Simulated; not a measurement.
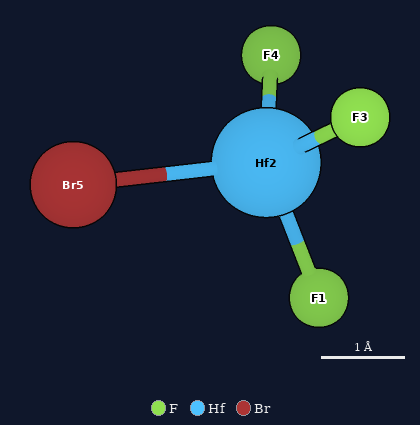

Figure 1. The structure as given in the input (ball-and-stick view, seen at a tilt; atoms are numbered from 1 in the order of the input). Sticks mark near contacts. Bond lengths as drawn: Br–Hf 2.50 Å and F–Hf 1.89 Å.

# Molecular dynamics, with input and output: HfBrF3 (part 1 of 2)

HfBrF3, computed with RKS revPBE-d3bjatm/def2-SVP.

The geometry comes from this level: PBE0-D4/def2-TZVP. Figures and captions count atoms from 1; the log counts them from 0 in places.

**The input**
```yaml
crystal:
  periodic: [false, false, false]
  atoms:
    - {symbol: F, position_ang: [-0.834203, -0.379485, 1.687525]}
    - {symbol: Hf, position_ang: [0.009675, -0.118124, 0.017156]}
    - {symbol: F, position_ang: [1.780041, -0.769820, 0.125322]}
    - {symbol: F, position_ang: [-0.921550, -1.111556, -1.293001]}
    - {symbol: Br, position_ang: [0.015838, 2.305385, -0.578501]}
basis:
  gaussian: {orbitals: def2-SVP}
hamiltonian: {xc: {name: revPBE}, dispersion: d3bjatm}
md: {timestep: 1 fs, n_steps: 30, ensemble: nvt_nose_hoover, temperature: 1500, initial_velocities: maxwell_boltzmann, seed: 81}
```

Command:
```bash
dft run in.yaml --threads 4 --pin off --events-out ev --progress --plain --max-ram 10444MiB
```

**Output**
```
Functional definition: revPBE
  name "revPBE"
  cite "Zhang & Yang, Phys. Rev. Lett. 80, 890 (1998) doi:10.1103/PhysRevLett.80.890"
  cite "Perdew, Burke & Ernzerhof, Phys. Rev. Lett. 77, 3865 (1996) doi:10.1103/PhysRevLett.77.3865"
  parameter kappa = 1.245
  parameter beta = 0.06672455060314922
  exchange = pbe_x(kappa = kappa, mu = beta*pi^2/3)
  correlation = pbe_c(beta = beta)
1103 factors; their error is unknown
mean field evaluation 1: about -79485.0968 eV, gradient 5.9e1 eV
mean field evaluation 2: about -79427.6079 eV, gradient 2.0e2 eV
mean field evaluation 4: about -79490.5005 eV, gradient 6.7e0 eV
mean field evaluation 8: about -79490.6215 eV, gradient 1.5e-1 eV
mean field evaluation 16: about -79490.4955 eV, gradient 1.6e-4 eV
mean field -79490.49552261 eV, -2921.2218298629 hartree, gradient 3.8e-5 eV, S^2 0.000000; 0 other end points of the search recorded, 0 dependent functions left out
the calculation of the forces begins
reference -79490.49560634 eV, -2921.2218329400 hartree; 37, 37 occupied and 69, 69 virtual orbitals, 1103 factors
md step     0: t =     0.00 fs  T =  1500.0 K  F+E_penalty+E_count = -79490.68183045 eV  E_kin = 0.581670 eV  conserved = -79490.10016046 eV  (29 SCF iters)
these checks for a lower state are left out or cut short: starts, cluster_reference, orbital_swaps, neighbouring_geometries, increment
1103 factors; their error is unknown
mean field -79490.50061198 eV, -2921.2220168939 hartree, gradient 7.4e-6 eV, S^2 0.000000; 0 other end points of the search recorded, 0 dependent functions left out
the calculation of the forces begins
reference -79490.50069573 eV, -2921.2220199717 hartree; 37, 37 occupied and 69, 69 virtual orbitals, 1103 factors
md step     1: t =     1.00 fs  T =  1512.2 K  F+E_penalty+E_count = -79490.68660013 eV  E_kin = 0.586418 eV  conserved = -79490.10018198 eV  (30 SCF iters)
[... from here on the SCF iterations and repeated set-up lines of each step are left out, up to the last step ...]
md step     2: t =     2.00 fs  T =  1523.5 K  F+E_penalty+E_count = -79490.69099610 eV  E_kin = 0.590789 eV  conserved = -79490.10020567 eV  (30 SCF iters)
md step     3: t =     3.00 fs  T =  1532.9 K  F+E_penalty+E_count = -79490.69465594 eV  E_kin = 0.594422 eV  conserved = -79490.10022972 eV  (30 SCF iters)
md step     4: t =     4.00 fs  T =  1539.4 K  F+E_penalty+E_count = -79490.69721222 eV  E_kin = 0.596950 eV  conserved = -79490.10025242 eV  (31 SCF iters)
md step     5: t =     5.00 fs  T =  1542.2 K  F+E_penalty+E_count = -79490.69831948 eV  E_kin = 0.598029 eV  conserved = -79490.10027220 eV  (31 SCF iters)
md step     6: t =     6.00 fs  T =  1540.5 K  F+E_penalty+E_count = -79490.69767865 eV  E_kin = 0.597361 eV  conserved = -79490.10028775 eV  (31 SCF iters)
md step     7: t =     7.00 fs  T =  1533.6 K  F+E_penalty+E_count = -79490.69505724 eV  E_kin = 0.594714 eV  conserved = -79490.10029816 eV  (31 SCF iters)
md step     8: t =     8.00 fs  T =  1521.3 K  F+E_penalty+E_count = -79490.69030389 eV  E_kin = 0.589938 eV  conserved = -79490.10030288 eV  (32 SCF iters)
md step     9: t =     9.00 fs  T =  1503.4 K  F+E_penalty+E_count = -79490.68335686 eV  E_kin = 0.582973 eV  conserved = -79490.10030179 eV  (32 SCF iters)
md step    10: t =    10.00 fs  T =  1479.8 K  F+E_penalty+E_count = -79490.67424600 eV  E_kin = 0.573850 eV  conserved = -79490.10029514 eV  (32 SCF iters)
md step    11: t =    11.00 fs  T =  1451.0 K  F+E_penalty+E_count = -79490.66308898 eV  E_kin = 0.562687 eV  conserved = -79490.10028350 eV  (32 SCF iters)
md step    12: t =    12.00 fs  T =  1417.5 K  F+E_penalty+E_count = -79490.65008284 eV  E_kin = 0.549684 eV  conserved = -79490.10026758 eV  (33 SCF iters)
md step    13: t =    13.00 fs  T =  1379.9 K  F+E_penalty+E_count = -79490.63549216 eV  E_kin = 0.535106 eV  conserved = -79490.10024828 eV  (33 SCF iters)
md step    14: t =    14.00 fs  T =  1339.1 K  F+E_penalty+E_count = -79490.61963450 eV  E_kin = 0.519271 eV  conserved = -79490.10022668 eV  (32 SCF iters)
md step    15: t =    15.00 fs  T =  1295.9 K  F+E_penalty+E_count = -79490.60286345 eV  E_kin = 0.502536 eV  conserved = -79490.10020380 eV  (33 SCF iters)
md step    16: t =    16.00 fs  T =  1251.4 K  F+E_penalty+E_count = -79490.58555113 eV  E_kin = 0.485272 eV  conserved = -79490.10018096 eV  (33 SCF iters)
md step    17: t =    17.00 fs  T =  1206.5 K  F+E_penalty+E_count = -79490.56806972 eV  E_kin = 0.467853 eV  conserved = -79490.10015905 eV  (33 SCF iters)
md step    18: t =    18.00 fs  T =  1162.1 K  F+E_penalty+E_count = -79490.55077518 eV  E_kin = 0.450636 eV  conserved = -79490.10013905 eV  (51 SCF iters)
md step    19: t =    19.00 fs  T =  1119.1 K  F+E_penalty+E_count = -79490.53399190 eV  E_kin = 0.433945 eV  conserved = -79490.10012181 eV  (33 SCF iters)
md step    20: t =    20.00 fs  T =  1078.1 K  F+E_penalty+E_count = -79490.51799955 eV  E_kin = 0.418061 eV  conserved = -79490.10010793 eV  (33 SCF iters)
md step    21: t =    21.00 fs  T =  1039.8 K  F+E_penalty+E_count = -79490.50302235 eV  E_kin = 0.403208 eV  conserved = -79490.10009796 eV  (33 SCF iters)
md step    22: t =    22.00 fs  T =  1004.6 K  F+E_penalty+E_count = -79490.48922052 eV  E_kin = 0.389546 eV  conserved = -79490.10009222 eV  (33 SCF iters)
md step    23: t =    23.00 fs  T =   972.6 K  F+E_penalty+E_count = -79490.47668485 eV  E_kin = 0.377168 eV  conserved = -79490.10009099 eV  (31 SCF iters)
md step    24: t =    24.00 fs  T =   944.1 K  F+E_penalty+E_count = -79490.46543345 eV  E_kin = 0.366091 eV  conserved = -79490.10009422 eV  (32 SCF iters)
md step    25: t =    25.00 fs  T =   918.7 K  F+E_penalty+E_count = -79490.45541183 eV  E_kin = 0.356261 eV  conserved = -79490.10010175 eV  (31 SCF iters)
md step    26: t =    26.00 fs  T =   896.3 K  F+E_penalty+E_count = -79490.44649545 eV  E_kin = 0.347556 eV  conserved = -79490.10011310 eV  (32 SCF iters)
md step    27: t =    27.00 fs  T =   876.2 K  F+E_penalty+E_count = -79490.43849618 eV  E_kin = 0.339788 eV  conserved = -79490.10012803 eV  (32 SCF iters)
md step    28: t =    28.00 fs  T =   858.0 K  F+E_penalty+E_count = -79490.43117020 eV  E_kin = 0.332713 eV  conserved = -79490.10014567 eV  (33 SCF iters)
md step    29: t =    29.00 fs  T =   840.8 K  F+E_penalty+E_count = -79490.42423030 eV  E_kin = 0.326046 eV  conserved = -79490.10016515 eV  (32 SCF iters)
these checks for a lower state are left out or cut short: starts, cluster_reference, orbital_swaps, neighbouring_geometries, increment
1103 factors; their error is unknown
mean field -79490.23778102 eV, -2921.2123580342 hartree, gradient 8.7e-6 eV, S^2 0.000000; 0 other end points of the search recorded, 0 dependent functions left out
the calculation of the forces begins
reference -79490.23786448 eV, -2921.2123611011 hartree; 37, 37 occupied and 69, 69 virtual orbitals, 1103 factors
1103 factors; their error is unknown
mean field evaluation 256: about -79490.3600 eV, gradient 3.0e-1 eV
mean field -79490.23778102 eV, -2921.2123580342 hartree, gradient 8.9e-6 eV, S^2 0.000000; 1 other end points of the search recorded, 0 dependent functions left out
the calculation of the forces begins
reference -79490.23786448 eV, -2921.2123611011 hartree; 37, 37 occupied and 69, 69 virtual orbitals, 1103 factors
md step    30: t =    30.00 fs  T =   823.8 K  F+E_penalty+E_count = -79490.41736000 eV  E_kin = 0.319471 eV  conserved = -79490.10018545 eV  (52 SCF iters)
```

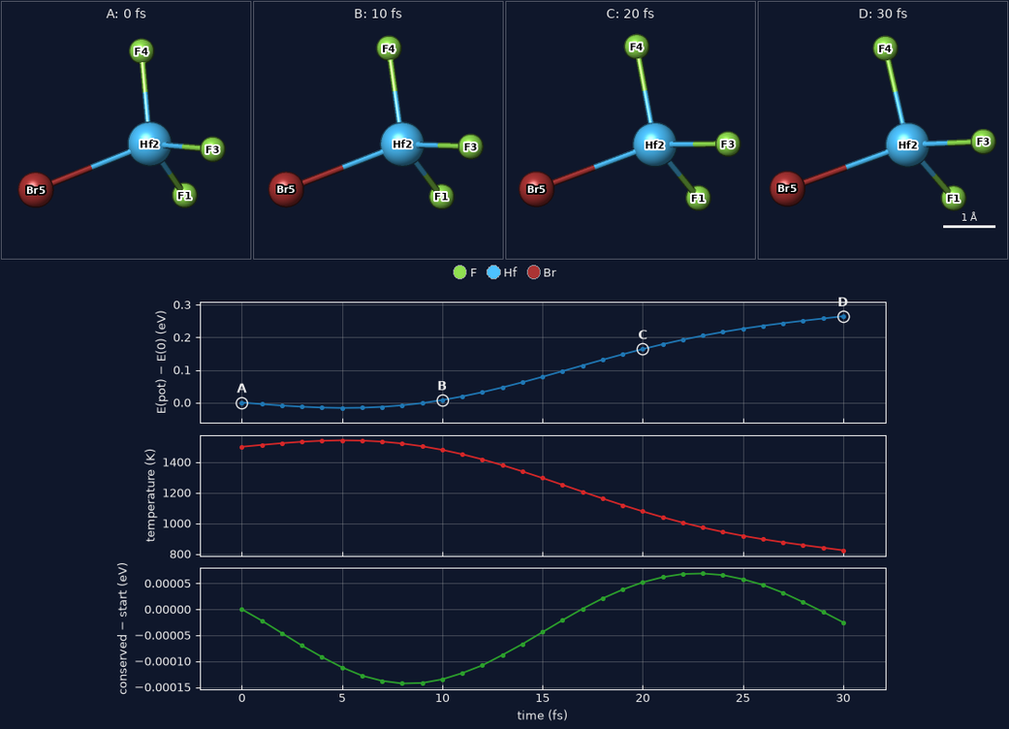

Figure 2. Frames of the molecular dynamics (ball-and-stick, seen at a tilt) above the curves, on which the letters mark them. The trajectory kept here has 31 frames over 30 fs. The temperature starts at 1500 K, ranges from 824 to 1542 K and averages 1018 K over the second half. The potential energy ends 0.264 eV above its first value. The conserved quantity stays within 0.00021 eV. After an unweighted best fit of the last frame on the first, the root-mean-square displacement is 0.25 Å.

```
Total energy: -79490.41744346 eV, -2921.2189605069 hartree
Atom 0 at    -0.645515    -0.506588     1.851673 Å, force    -0.181975     0.230262    -0.805401 eV/Å
Atom 1 at     0.007705    -0.123187     0.057891 Å, force     0.425397    -0.171679    -0.293121 eV/Å
Atom 2 at     1.674342    -1.096658     0.196046 Å, force    -0.413568     0.663217    -0.205313 eV/Å
Atom 3 at    -0.762703    -0.894493    -1.545506 Å, force    -0.018520     0.041059     0.848588 eV/Å
Atom 4 at    -0.037261     2.373016    -0.665301 Å, force     0.188666    -0.762858     0.455247 eV/Å
Dipole moment:    -0.089442     0.013108     0.076869 e Å
```

**Trajectory as extended XYZ (Å, eV, eV/Å), 31 frames, from step=0 to step=30**
```
5
Properties=species:S:1:pos:R:3:forces:R:3 step=0 time_fs=0.0 energy=-79490.68183 temperature=1500.0
F    -0.8342   -0.3795    1.6875   -0.3575  -0.1108   0.7076
Hf    0.0097   -0.1181    0.0172    0.0011   0.4782  -0.1173
F     1.7800   -0.7698    0.1253    0.7501  -0.2761   0.0459
F    -0.9215   -1.1116   -1.2930   -0.3946  -0.4209  -0.5551
Br    0.0158    2.3054   -0.5785    0.0009   0.3296  -0.0811
5
Properties=species:S:1:pos:R:3:forces:R:3 step=1 time_fs=1.0 energy=-79490.68660 temperature=1512.2
F    -0.8268   -0.3841    1.6937   -0.3516  -0.1050   0.6637
Hf    0.0096   -0.1182    0.0188   -0.0229   0.4462  -0.1699
F     1.7762   -0.7820    0.1281    0.7189  -0.2524   0.0392
F    -0.9166   -1.1050   -1.3044   -0.3532  -0.3703  -0.4726
Br    0.0139    2.3079   -0.5816    0.0088   0.2815  -0.0603
5
Properties=species:S:1:pos:R:3:forces:R:3 step=2 time_fs=2.0 energy=-79490.69100 temperature=1523.5
F    -0.8195   -0.3887    1.7003   -0.3399  -0.0965   0.6073
Hf    0.0095   -0.1182    0.0205   -0.0447   0.3999  -0.2196
F     1.7727   -0.7943    0.1309    0.6739  -0.2227   0.0316
F    -0.9117   -1.0986   -1.3161   -0.3059  -0.3136  -0.3800
Br    0.0120    2.3104   -0.5847    0.0167   0.2329  -0.0393
5
Properties=species:S:1:pos:R:3:forces:R:3 step=3 time_fs=3.0 energy=-79490.69466 temperature=1532.9
F    -0.8124   -0.3934    1.7072   -0.3230  -0.0853   0.5396
Hf    0.0095   -0.1182    0.0221   -0.0635   0.3409  -0.2655
F     1.7696   -0.8068    0.1337    0.6163  -0.1874   0.0230
F    -0.9071   -1.0924   -1.3280   -0.2542  -0.2522  -0.2790
Br    0.0101    2.3130   -0.5879    0.0244   0.1840  -0.0181
5
Properties=species:S:1:pos:R:3:forces:R:3 step=4 time_fs=4.0 energy=-79490.69721 temperature=1539.4
F    -0.8055   -0.3982    1.7143   -0.3017  -0.0718   0.4618
Hf    0.0094   -0.1181    0.0237   -0.0785   0.2713  -0.3072
F     1.7668   -0.8193    0.1365    0.5477  -0.1467   0.0136
F    -0.9025   -1.0863   -1.3400   -0.1995  -0.1877  -0.1715
Br    0.0083    2.3156   -0.5910    0.0321   0.1349   0.0032
5
Properties=species:S:1:pos:R:3:forces:R:3 step=5 time_fs=5.0 energy=-79490.69832 temperature=1542.2
F    -0.7987   -0.4029    1.7217   -0.2768  -0.0561   0.3754
Hf    0.0093   -0.1181    0.0253   -0.0894   0.1933  -0.3442
F     1.7642   -0.8319    0.1394    0.4696  -0.1013   0.0034
F    -0.8981   -1.0803   -1.3521   -0.1430  -0.1217  -0.0593
Br    0.0064    2.3182   -0.5941    0.0396   0.0858   0.0246
5
Properties=species:S:1:pos:R:3:forces:R:3 step=6 time_fs=6.0 energy=-79490.69768 temperature=1540.5
F    -0.7921   -0.4078    1.7292   -0.2492  -0.0385   0.2820
Hf    0.0092   -0.1180    0.0269   -0.0956   0.1088  -0.3764
F     1.7619   -0.8445    0.1422    0.3841  -0.0517  -0.0074
F    -0.8938   -1.0743   -1.3642   -0.0862  -0.0555   0.0557
Br    0.0045    2.3208   -0.5973    0.0470   0.0369   0.0460
```

A run of the calculation behind this (5 atoms in its input) took 41 s on 4 threads of Arm Neoverse V1. The host was shared, and the program was a development build.
